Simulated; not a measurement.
# Lattice dynamics of BiClO (P4/nmm)

How does BiClO (P4/nmm) vibrate, and is this structure a minimum?

Main program and level: unnamed code; DFT PBEsol, scalar-relativistic, plane waves, PAW; PAW set soft_1.

## (1) The starting structure

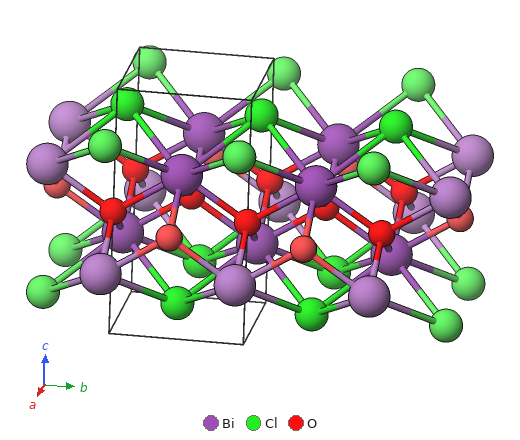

Start, viewed slightly off an axis; bismuth purple, chlorine green, oxygen red. 1×2×1 cells are drawn. Some periodic images of atoms are drawn too.

Coordinates:

```cif
data_structure
_symmetry_space_group_name_H-M 'P4/nmm:1'
_symmetry_Int_Tables_number 129
_cell_length_a 3.8855
_cell_length_b 3.8855
_cell_length_c 7.3489
_cell_angle_alpha 90.000
_cell_angle_beta 90.000
_cell_angle_gamma 90.000
_cell_volume 110.95
loop_
_atom_site_label
_atom_site_type_symbol
_atom_site_symmetry_multiplicity
_atom_site_Wyckoff_symbol
_atom_site_fract_x
_atom_site_fract_y
_atom_site_fract_z
_atom_site_occupancy
Bi1 Bi 2 c 0.50000 0.00000 0.32904 1
Cl1 Cl 2 c 0.00000 0.50000 0.14720 1
O1 O 2 b 0.00000 0.00000 0.50000 1
```

## (2) Bringing the structure to rest

Harmonic phonons are second derivatives at a point where the forces vanish, and they are wanted at zero stress, so atoms and cell are relaxed first.

Contents of input.yaml:

```yaml
crystal:
  lattice:
    - [3.88551, 0.0, 0.0]
    - [0.0, 3.88551, 0.0]
    - [0.0, 0.0, 7.3489]
  atoms:
    - { symbol: Bi, position: [0.5, 0.0, 0.32904] }
    - { symbol: Bi, position: [0.0, 0.5, 0.67096] }
    - { symbol: Cl, position: [0.0, 0.5, 0.1472] }
    - { symbol: Cl, position: [0.5, 0.0, 0.8528] }
    - { symbol: O, position: [0.0, 0.0, 0.5] }
    - { symbol: O, position: [0.5, 0.5, 0.5] }
kpoints:
  mp_grid: { grid: [6, 6, 4] }
hamiltonian:
  xc: pbesol
  pseudopotentials: { kind: paw, paw: { folder: soft_1 }, xc_functional: pbe }
scf:
  occupations: { method: gaussian, width: 0.02 }
output:
  forces: true
  stress: true
  eigenvalues: true
relax:
  adjacent_minimum: "off"
  f_tol: 0.005
  max_steps: 80
  cell: { stress_tol: 0.05 }
```

Run with:

```
dft run input.yaml --threads 4 --pin off --max-ram 8192MiB --backend cpu --events-out ev --progress --plain --runs-dir out
```

Numbers of over 12 decimals in the logs are rounded to 6 here.

Output:

```text
Engine: dft, aarch64-unknown-linux-gnu
Pseudopotentials: kind: paw
Pseudopotential: Bi, paw, valence charge 15, recommended cutoff 420 eV (normal), soft_1/Bi.paw
Pseudopotential: Cl, paw, valence charge 7, recommended cutoff 420 eV (normal), soft_1/Cl.paw
Pseudopotential: O, paw, valence charge 6, recommended cutoff 420 eV (normal), soft_1/O.paw
Functional definition: PBEsol
  exchange = pbesol_x
  correlation = pbesol_c
Crystal: 6 atoms, lattice volume = 110.948 Å³
Basis set: ecut = 420 eV, 2177 PW (Γ), exchange–correlation on 54×54×100 points (8 copies of the dense FFT grid, shifted against one another)
Bands: 34, of which v1, the nominal top of the filled ones, is band 28 counted from 1 (27 counted from 0)
Symmetry: 16 space group operations
Space group: P4/nmm (ITA 129), of the structure as read, at distance tolerance 4.8e-5 Å
k-points: 30 of 144
Non-local potential: Bi, projectors of the file, l = 0: 2, l = 1: 2, l = 2: 2, l = 3: 1
Non-local potential: Cl, projectors of the file, l = 0: 2, l = 1: 2, l = 2: 1
Non-local potential: O, projectors of the file, l = 0: 2, l = 1: 2, l = 2: 1
PAW form: soft (Blöchl's): semilocal exchange-correlation on the pseudo side does not see the compensation charge
PAW frozen core: Bi, regenerated for the run's functional, and the local potential with it (the file was generated under x = pbe(κ = 0.804, μ = 0.219515), c = pbe(β = 0.066725))
PAW frozen core: Cl, regenerated for the run's functional, and the local potential with it (the file was generated under x = pbe(κ = 0.804, μ = 0.219515), c = pbe(β = 0.066725))
PAW frozen core: O, regenerated for the run's functional, and the local potential with it (the file was generated under x = pbe(κ = 0.804, μ = 0.219515), c = pbe(β = 0.066725))
PAW one-centre angular grid: Bi, 590 points (default); XC on 64 Gauss nodes
PAW one-centre angular grid: Cl, 110 points (default); XC on 64 Gauss nodes
PAW one-centre angular grid: O, 110 points (default); XC on 64 Gauss nodes
Initial density: superposition of atomic densities (chi_scale 0.1, normalization cell, long waves kept (reshape's long-wave potential 0.06 eV rms))
Initial wavefunctions: pseudopotential atomic-orbital guess
Functional: x = pbesol(κ = 0.804, μ = 0.123457), c = pbesol(β = 0.046)
SCF iter   1: F=—  HF=-27735.262119 eV  |F-HF|=—  |Δ(HF+E_count)|=         —  Δρ=3.68e-2  dr2=1.45e0  ethr=3.10e-3  ⟨swp⟩=7.4  Hψ=4747  notcnv=0
preconditioner: auto → Resta (q_TF=auto, 2.434 Å⁻¹)  ε∞=3.4  [insulator: Δε(μ)=2.391 eV  Ē_g=16.923 eV  σ=0.020 eV  W_gap=1.00  n_scr=28 (ndim 8)  ℏωp=26.4 eV  f_vac=0.004  D(μ)=0.00/eV (n_scr^D=0)  ε∞_Penn≈3.4]
SCF iter   2: F=—  HF=-27735.017392 eV  |F-HF|=—  |Δ(HF+E_count)|=   2.45e-1  Δρ=1.92e-2  dr2=4.04e-1  ethr=2.59e-3  ⟨swp⟩=3.0  Hψ=2009  notcnv=0  defer=56
[...]
iter 7 did not close the SCF: its close was put off for the readings that it lacked (scf_convergence_deferred on its scf_iter line)
SCF iter   7: F=-27734.994014 eV  HF=-27734.994014 eV  |F-HF|=3.64e-12  |Δ(HF+E_count)|=  1.46e-11  Δρ=4.61e-9  dr2=1.35e-14  ethr=1.00e-12  ⟨swp⟩=1.0  Hψ=1020  notcnv=0
iter 8 did not close the SCF: its close was put off for the readings that it lacked (scf_convergence_deferred on its scf_iter line)
SCF iter   8: F=-27734.994014 eV  HF=-27734.994014 eV  |F-HF|=0.00e0  |Δ(HF+E_count)|=  1.09e-11  Δρ=5.47e-10  dr2=4.38e-16  ethr=1.00e-12  ⟨swp⟩=1.0  Hψ=1020  notcnv=0
SCF iter   9: F=-27734.994014 eV  HF=-27734.994014 eV  |F-HF|=0.00e0  |Δ(HF+E_count)|=  7.28e-12  Δρ=5.50e-10  dr2=3.84e-16  ethr=1.00e-12  ⟨swp⟩=1.0  Hψ=2160  notcnv=0
SCF 6 converged in 9 iterations: F = -27734.994014 eV  dr2 = 3.84e-16
relax step   6: F+E_penalty+E_count = -27734.99401410 eV  Δ(F+E_penalty+E_count) = +1.235e-4 eV  max|allowed force component| = 2.608e-3 eV/Å  Δτ_max = 0.0000 Å  P = -0.003 GPa  Ω = 110.760 Å³  stress off target by 2.55e-2 GPa  SCF on the basis re-selected at this cell (its energy is not comparable with the rows above)  (9 SCF iters)
basis re-selected at this cell: Δ(F+E_penalty+E_count) = +1.235e-4 eV, ΔP = -0.002 GPa vs the last step (what re-selecting the basis moved, of the pressure what is left beyond the Pulay correction that the steps carried, after the strain that the cell walked since its last selection, with what the two solves' SCF thresholds leave and, on support functions, any second-order correction that the steps lacked; it is no m [...]
SCF converged after 9 iterations
Free energy (F): -27734.994014 eV
Harris-Foulkes:  -27734.994014 eV  (|F-HF|=0.00e0)
Internal energy: -27734.994014 eV  (E = F + TS)
E sigma→0 (E₀):  -27734.994014 eV
Fermi energy:    9.091229 eV
--- Per-component energies (eV) ---
  E_band       = -198.653738
  E_kinetic    = 1144.044943
  E_local      = -4310.614024  (includes V_loc(G=0)·N_el)
  E_nonlocal   = 992.335991
  E_hartree    = 1664.085793
  E_xc         = -658.863532
  E_vxc        = -679.863596  (∫ρ·V_xc dr)
  E_paw        = -22608.816241  (= ΣΔE_a)
  E_vpaw       = -672.730775  (= ΣTr[D̂ρ^β])
  E_aug_tail   = 0.002137  (compensation charges beyond the density's cutoff)
  E_ewald      = -3957.576111
  E_core_change = 0.407029  (= ΣΔE_core)
  E_smearing   = -0.000000  (= −TS)
  E_closure    = 0.000000  (closes the sum)
  Σ components = -27734.994014   (vs F -27734.994014, Δ=0.00e0)
--- Forces (eV/Å), atoms counted from 1 ---
  atom   1  Bi     0.00000000     0.00000000     0.00232234
  atom   2  Bi     0.00000000     0.00000000    -0.00232234
  atom   3  Cl     0.00000000     0.00000000     0.00260823
  atom   4  Cl     0.00000000     0.00000000    -0.00260823
  atom   5  O      0.00000000     0.00000000     0.00000000
  atom   6  O      0.00000000     0.00000000     0.00000000
  max |Σ_I F_I| component: 1.39e-16 eV/Å
--- Stress (GPa, compression-positive) ---
       -0.017143       0.000000       0.000000
        0.000000      -0.017143       0.000000
        0.000000       0.000000       0.025460
  P = ⅓ Tr σ = -0.0029 GPa (-0.029 kbar)
--- Band table (eV; the first three rows and the last of 30) ---
  k-point 0: bands = [... 24 lower, 6.7515, 6.7515, 6.8676, 7.0491, 10.9034, 11.5883, 13.1761, 13.1761, ... 2 higher]
  k-point 1: bands = [... 24 lower, 6.8767, 6.8767, 7.1103, 7.2887, 10.6340, 11.2053, 13.1810, 13.1810, ... 2 higher]
  k-point 2: bands = [... 24 lower, 6.9996, 6.9996, 7.4381, 7.4612, 10.3790, 10.7963, 13.1869, 13.1869, ... 2 higher]
  k-point 29: bands = [... 24 lower, 6.4049, 6.4049, 7.2208, 7.2208, 12.3453, 12.3453, 13.8800, 13.8800, ... 2 higher]
--- Relaxed structure (5 steps of the walk, 4 accepted, 1 SCFs on fresh bases) ---
  F+E_penalty+E_count = -27734.99401410 eV   max|allowed force component| = 2.608e-3 eV/Å   (the final SCF, on the basis selected at the relaxed cell)
  cell:  # Å, volume = 110.7600 Å³
    - [3.880205, 0.0, 0.0]
    - [0.0, 3.880205, 0.0]
    - [0.0, 0.0, 7.356536]
  atoms:
    - { symbol: Bi, position: [0.5, 0, 0.328580] }
    - { symbol: Bi, position: [0, 0.5, 0.671420] }
    - { symbol: Cl, position: [0, 0.5, 0.149285] }
    - { symbol: Cl, position: [0.5, 0, 0.850715] }
    - { symbol: O, position: [0, 0, 0.500000] }
    - { symbol: O, position: [0.5, 0.5, 0.500000] }
```

The job ended after 11 s (4 threads of Arm Neoverse V1, shared host; peak memory 0.47 GiB; 40 s of CPU time).

Relaxation path:

| step | energy less that of the first step (eV) | largest force component (eV/Å) | pressure (GPa) | volume (Å³) |
| --- | --- | --- | --- | --- |
| 1 | 0.0000 | 0.0905 | -0.22 | 110.95 |
| 2 | -0.0003 | 0.1485 | 0.18 | 110.23 |
| 3 | -0.0019 | 0.0174 | -0.04 | 110.69 |
| 4 | -0.0020 | 0.0063 | 0.00 | 110.68 |
| 5 | -0.0020 | 0.0026 | 0.00 | 110.76 |
| 6* | -0.0018 | 0.0026 | 0.00 | 110.76 |

Relaxation steps marked * repeat the geometry before them on a plane-wave basis chosen anew for their cell, so energy and pressure can jump there. Relaxation step 2 was tried and not accepted.

The run keeps the 16 symmetry operations that it works with, so distortions that break them were not tested.

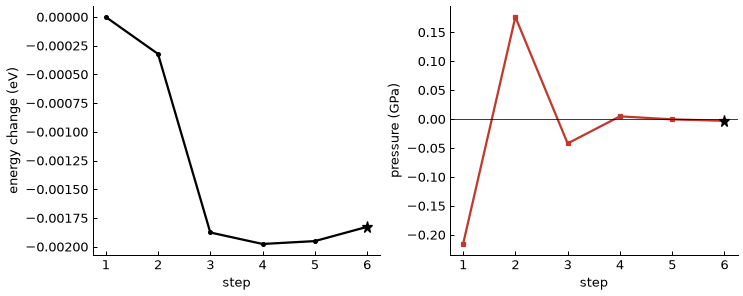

Energy and pressure along the relaxation. Stars mark steps on a basis chosen anew.

| conventional cell, symmetrised | before | after | change |
| --- | --- | --- | --- |
| a (Å) | 3.886 | 3.880 | -0.1 % |
| b (Å) | 3.886 | 3.880 | -0.1 % |
| c (Å) | 7.349 | 7.357 | +0.1 % |
| volume (Å³/atom) | 18.49 | 18.46 | -0.2 % |

The atoms that moved most (Å, as changes of fractional coordinates times the final cell):

| atom | dx | dy | dz | length |
| --- | --- | --- | --- | --- |
| Cl4 | 0.000 | 0.000 | -0.015 | 0.015 |
| Cl3 | 0.000 | 0.000 | 0.015 | 0.015 |

Final coordinates:

```xyz
6
Lattice="3.8802 0.0000 0.0000 0.0000 3.8802 0.0000 0.0000 0.0000 7.3565" Properties=species:S:1:pos:R:3 pbc="T T T"
Bi    1.9401    0.0000    2.4172
Bi    0.0000    1.9401    4.9393
Cl    0.0000    1.9401    1.0982
Cl    1.9401    0.0000    6.2583
O     0.0000    0.0000    3.6783
O     1.9401    1.9401    3.6783
```

Numbers from this step:

* pressure: -0.002942 GPa
* gap on the k-mesh: 2.576 eV
* volume per atom: 18.46 Å³
* direct gap on mesh: 2.918 eV

In this step the volume went from 18.49 to 18.46 Å³/atom.

## (3) Tight relaxation

Phonons need a cell at rest on their own settings, so the relaxation is repeated with tight tolerances on forces and stress on the k mesh and occupations of the first response run.

input.yaml, the sections that differ from step 2:

```yaml
crystal:
  lattice:
    - [3.8802054015, 0.0, 0.0]
    - [0.0, 3.8802054015, 0.0]
    - [0.0, 0.0, 7.3565363112]
  atoms:
    - { symbol: Bi, position: [0.5, 0.0, 0.3285801156] }
    - { symbol: Bi, position: [0.0, 0.5, 0.6714198844] }
    - { symbol: Cl, position: [0.0, 0.5, 0.1492846021] }
    - { symbol: Cl, position: [0.5, 0.0, 0.8507153979] }
    - { symbol: O, position: [0.0, 0.0, 0.5] }
    - { symbol: O, position: [0.5, 0.5, 0.5] }
scf:
  occupations: { method: fixed }
relax:
  adjacent_minimum: "off"
  f_tol: 0.001
  max_steps: 60
  cell: { stress_tol: 0.01 }
# kpoints, hamiltonian, output: as in step 2
```

Output:

```text
[...]
Crystal: 6 atoms, lattice volume = 110.760 Å³
Basis set: ecut = 420 eV, 2161 PW (Γ), exchange–correlation on 54×54×100 points (8 copies of the dense FFT grid, shifted against one another)
Bands: 34, of which v1, the nominal top of the filled ones, is band 28 counted from 1 (27 counted from 0)
[... 1 set-up line as in the run before ...]
[...]
k-points: 30 of 144
[...]
cell:  # Å, volume = 110.8631 Å³
    - [3.879207, 0, 0.0]
    - [0, 3.879207, 0.0]
    - [0.0, 0.0, 7.367177]
  atoms:
    - { symbol: Bi, position: [0.5, 0, 0.328784] }
    - { symbol: Bi, position: [0, 0.5, 0.671216] }
    - { symbol: Cl, position: [0, 0.5, 0.149641] }
    - { symbol: Cl, position: [0.5, 0, 0.850359] }
    - { symbol: O, position: [0, 0, 0.500000] }
    - { symbol: O, position: [0.5, 0.5, 0.500000] }
[key lines of the parts left out:]
SCF converged after 6 iterations
Free energy (F): -27734.994030 eV
Fermi energy:    7.790422 eV
P = ⅓ Tr σ = 0.0013 GPa (0.013 kbar)
```

Elapsed: 10 s, on 4 threads; peak memory 0.47 GiB.

Relaxation path:

| step | energy less that of the first step (eV) | largest force component (eV/Å) | pressure (GPa) | volume (Å³) |
| --- | --- | --- | --- | --- |
| 1 | 0.0000 | 0.0026 | 0.00 | 110.76 |
| 2 | 0.0000 | 0.0011 | 0.01 | 110.78 |
| 3 | 0.0001 | 0.0062 | -0.02 | 110.91 |
| 4 | 0.0001 | 0.0069 | 0.00 | 110.87 |
| 5 | 0.0001 | 0.0000 | 0.00 | 110.86 |
| 6* | 0.0000 | 0.0001 | 0.00 | 110.86 |

Relaxation steps marked * repeat the geometry before them on a plane-wave basis chosen anew for their cell, so energy and pressure can jump there.

Forces are held to the 16 operations that the run works with; a distortion that breaks them can't arise in this run.

| conventional cell, symmetrised | before | after | change |
| --- | --- | --- | --- |
| a (Å) | 3.880 | 3.879 | -0.0 % |
| b (Å) | 3.880 | 3.879 | -0.0 % |
| c (Å) | 7.357 | 7.367 | +0.1 % |
| volume (Å³/atom) | 18.46 | 18.48 | +0.1 % |

Final coordinates:

```xyz
6
Lattice="3.8792 0.0000 0.0000 0.0000 3.8792 0.0000 0.0000 0.0000 7.3672" Properties=species:S:1:pos:R:3 pbc="T T T"
Bi    1.9396    0.0000    2.4222
Bi    0.0000    1.9396    4.9450
Cl    0.0000    1.9396    1.1024
Cl    1.9396    0.0000    6.2647
O     0.0000    0.0000    3.6836
O     1.9396    1.9396    3.6836
```

Numbers from this step:

* pressure: 0.001263 GPa
* gap on the k-mesh: 2.575 eV
* volume per atom: 18.48 Å³
* direct gap on mesh: 2.925 eV

The largest force component left is 0.065 meV/Å and the pressure is 0.001 GPa, within the tolerances set. The cell now holds 18.48 Å³/atom.

## (4) Linear response at the zone centre

The zone centre is the only wavevector solved here; it holds the modes that light can see, as far as symmetry allows. No field response is asked.

input.yaml, the sections that differ from step 3:

```yaml
crystal:
  lattice:
    - [3.8792065351, 0.0, 0.0]
    - [0.0, 3.8792065351, 0.0]
    - [0.0, 0.0, 7.3671768569]
  atoms:
    - { symbol: Bi, position: [0.5, 0.0, 0.3287836559] }
    - { symbol: Bi, position: [0.0, 0.5, 0.6712163441] }
    - { symbol: Cl, position: [0.0, 0.5, 0.1496411826] }
    - { symbol: Cl, position: [0.5, 0.0, 0.8503588174] }
    - { symbol: O, position: [0.0, 0.0, 0.5] }
    - { symbol: O, position: [0.5, 0.5, 0.5] }
output:
  eigenvalues: true
phonons:
  method: dfpt
# kpoints, hamiltonian, scf: as in step 3
# relax: removed
```

Output:

```text
zone centre: on kpoints.mp_grid the ground state, and the responses unless they are solved on pairs of k-points, stand on 48 of the mesh's 144 k-points, reduced under 4 symmetry operations, with k and −k counted as one. Each operation leaves every solved displacement unchanged or reverses it
[...]
Crystal: 6 atoms, lattice volume = 110.863 Å³
Basis set: ecut = 420 eV, 2169 PW (Γ), exchange–correlation on 60×60×100 points (8 copies of the dense FFT grid, shifted against one another)
Bands: 34, of which v1, the nominal top of the filled ones, is band 28 counted from 1 (27 counted from 0)
[... 1 set-up line as in the run before ...]
k-points: 48 of 144 (irreducible under 4 space group operations, time reversal used)
[...]
SCF iter   1: F=—  HF=-27735.269049 eV  |F-HF|=—  |Δ(HF+E_count)|=         —  Δρ=3.69e-2  dr2=1.47e0  ethr=3.10e-3  ⟨swp⟩=4.9  Hψ=6150  notcnv=0  defer=157
[...]
SCF iter  10: F=-27734.994030 eV  HF=-27734.994030 eV  |F-HF|=3.64e-12  |Δ(HF+E_count)|=  4.04e-10  Δρ=1.84e-7  dr2=4.89e-11  ethr=1.00e-12  ⟨swp⟩=13.0  Hψ=10646  notcnv=0
SCF 1 converged in 10 iterations: F = -27734.994030 eV  dr2 = 4.89e-11
[...]
DFPT response loops at Γ: preconditioner auto → Resta (q_TF=auto, 2.435 Å⁻¹)  ε∞=4.8 (no band partly filled); β = 1.00, the filter's whole step (`scf.mixing.beta` (0.50) is not read by the response loops at its default; to damp them type it under 1.00, their step now; it binds the ground state too); Broyden in place of MSR1
SCF converged after 10 iterations
Free energy (F): -27734.994030 eV
[...]
Internal energy: -27734.994030 eV  (E = F + TS)
E sigma→0 (E₀):  -27734.994030 eV
Fermi energy:    7.790421 eV
[...]
--- Band table (eV; the first three rows and the last of 48) ---
  k-point 0: bands = [... 24 lower, 6.7366, 6.7366, 6.8596, 7.0323, 10.8847, 11.5669, 13.1638, 13.1638, ... 2 higher]
  k-point 1: bands = [... 24 lower, 6.8607, 6.8607, 7.0993, 7.2705, 10.6182, 11.1871, 13.1674, 13.1674, ... 2 higher]
  k-point 2: bands = [... 24 lower, 6.9827, 6.9827, 7.4245, 7.4403, 10.3658, 10.7820, 13.1717, 13.1717, ... 2 higher]
  k-point 47: bands = [... 24 lower, 6.3956, 6.3956, 7.2067, 7.2067, 12.3305, 12.3305, 13.8619, 13.8619, ... 2 higher]
--- Phonons (Γ-DFPT): 6 representative perturbations + reference, on 48 of 144 k-points (Σ response iterations 19) ---
  k mesh reduced under 4 symmetry operations, with k and −k counted as one. Each operation leaves every solved displacement unchanged or reverses it
  ASR residual: 1.155e-4 → 0.000e0 eV/Å²; symmetrization residual: 9.821e-6 eV/Å²
  ASR residual per site (eV/Å²): 5.29e-5 5.29e-5 7.08e-5 7.08e-5 1.15e-4 1.15e-4
  Γ frequencies (cm⁻¹): 0.00 0.00 0.00 70.51 70.51 89.96 89.96 128.47 141.94 142.22 142.22 191.91 292.07 292.07 392.89 442.85 442.85 470.86
  non-analytic LO–TO correction: not included (Born effective charges unavailable; polar crystals: no LO–TO splitting at Γ)
```

Wall time 32 s (4 threads); peak memory 0.89 GiB.

The column dr2 measures how far the density is from self-consistency, as an energy; F and HF (Harris–Foulkes) agree once it is small.

This step gave:

```
sum-rule residual before enforcement                    : 1.15e-4 eV/Å²
point group                                             : 4/mmm
highest optical mode at the zone centre (no LO-TO term) : 470.9 cm⁻¹
lowest optical zone-centre mode                         : 70.51 cm⁻¹
```

Without the LO-TO term. Patterns of degenerate modes are one choice out of their space. The modes at Γ (shares of kinetic energy by element, %):

| mode | frequency (cm⁻¹) | symmetry | Bi % | Cl % | O % |
| --- | --- | --- | --- | --- | --- |
| 1 | 0.0 | acoustic | 80 | 14 | 6 |
| 2 | 0.0 | acoustic | 80 | 14 | 6 |
| 3 | 0.0 | acoustic | 80 | 14 | 6 |
| 4 | 70.5 | Eg | 100 | 0 | 0 |
| 5 | 70.5 | Eg | 100 | 0 | 0 |
| 6 | 90.0 | Eu | 17 | 81 | 2 |
| 7 | 90.0 | Eu | 17 | 81 | 2 |
| 8 | 128.5 | A2u | 15 | 84 | 0 |
| 9 | 141.9 | A1g | 72 | 28 | 0 |
| 10 | 142.2 | Eg | 0 | 100 | 0 |
| 11 | 142.2 | Eg | 0 | 100 | 0 |
| 12 | 191.9 | A1g | 28 | 72 | 0 |
| 13 | 292.1 | Eu | 3 | 6 | 91 |
| 14 | 292.1 | Eu | 3 | 6 | 91 |
| 15 | 392.9 | B1g | 0 | 0 | 100 |
| 16 | 442.9 | Eg | 0 | 0 | 100 |
| 17 | 442.9 | Eg | 0 | 0 | 100 |
| 18 | 470.9 | A2u | 4 | 2 | 94 |

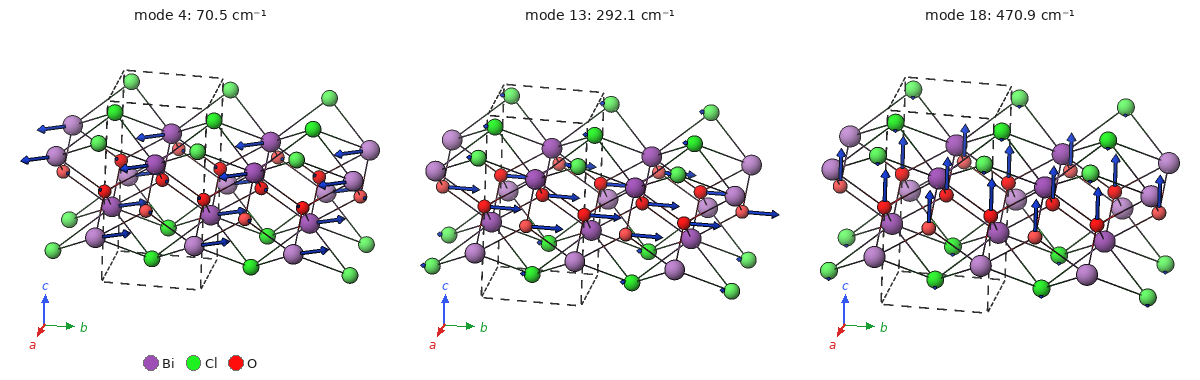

Displacement patterns of modes 4, 13 and 18 at Γ; arrows are exaggerated. 1×2×1 cells are drawn. Some periodic images of atoms are drawn too.

Before it was imposed, the acoustic sum rule was missed by 1.2e-4 eV/Å². Small misses are needed for a sound result but don't prove that mesh and cutoff are converged. The lowest optical mode is real, 70.5 cm⁻¹.

## (5) Results

| Item | Value |
| --- | --- |
| space group after relaxation (within 0.01 Å) | P4/nmm |
| volume per atom | 18.5 Å³ |
| gap on the k-mesh | 2.58 eV |
| highest optical mode at the zone centre (no LO-TO term) | 471 cm⁻¹ |
| lowest optical zone-centre mode | 70.5 cm⁻¹ |
| imaginary modes at Γ (the only wavevector solved) | none |

In words: The structure is stable against zone-centre distortions, since no mode there is imaginary; other wavevectors were not solved, so zone-boundary instabilities are untested. Without the field, the optical modes at Γ span 71 to 471 cm⁻¹. No dispersion was computed. The highest mode in this list at Γ, 470.9 cm⁻¹, is mostly motion of O (94 % of the kinetic energy). Spin-orbit coupling is left out, which can matter for the heavy elements here. The PAW files were made for PBE and serve the other functionals too. These are harmonic frequencies at zero temperature: anharmonic shifts, linewidths and thermal expansion are left out.

[Logs are printed without paths, hosts, clocks, repeated set-up lines and the standing remarks that a program may print on its own settings, such as how far it seeks lower states.]

[Hosts, paths, dates, database ids (printed as entryN), source tags and the programs' standing remarks are cut or masked in the printed files.]
